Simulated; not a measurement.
# The two refractive indices of ZrSe₂

ZrSe₂ (space group P3̄m1, No. 164); a = 3.811 Å and c = 6.400 Å. The response was computed with PBEsol, from independent transitions between the bands, on a mesh of 12 × 12 × 5 k-points with the bands interpolated in between.

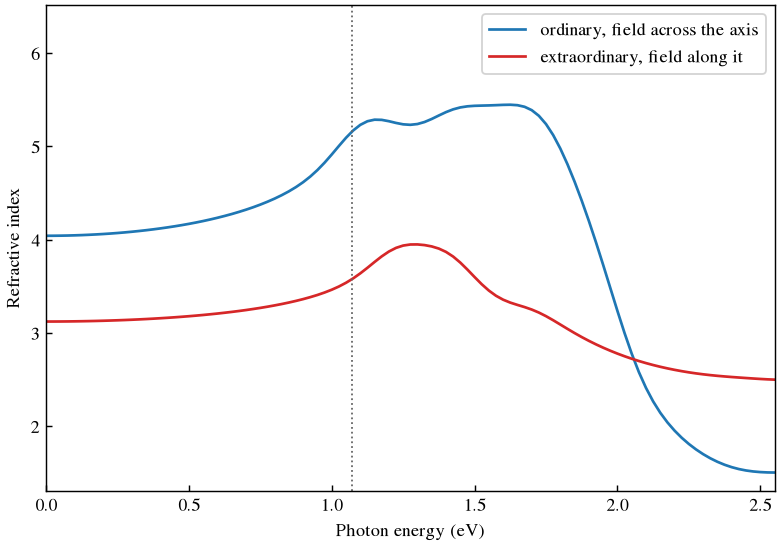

In this calculation the crystal is optically negative below the gap: light polarised along the optic axis sees the lower index, and the difference far below the gap is −0.919. At 1.0 eV, just below the smallest vertical gap of 1.07 eV, it is −1.450. The dotted line marks that gap. The run leaves out local fields, which act differently on the two directions, so the difference may come out otherwise with them.

The smallest gap of all, 0.38 eV, is indirect; the weak absorption that sets in there needs phonons and is missing here. Since PBEsol tends to underestimate gaps, a measured index is probably lower.

Measured cost: 2.2 min on 4 threads of Intel Xeon at 2.50GHz (Skylake/Cascade Lake), shared host (SCF, optical response and bands, PBEsol, ZrSe2, 3 atoms, k-mesh 7×7×4, cutoff 420 eV, dense mesh 12×12×5).
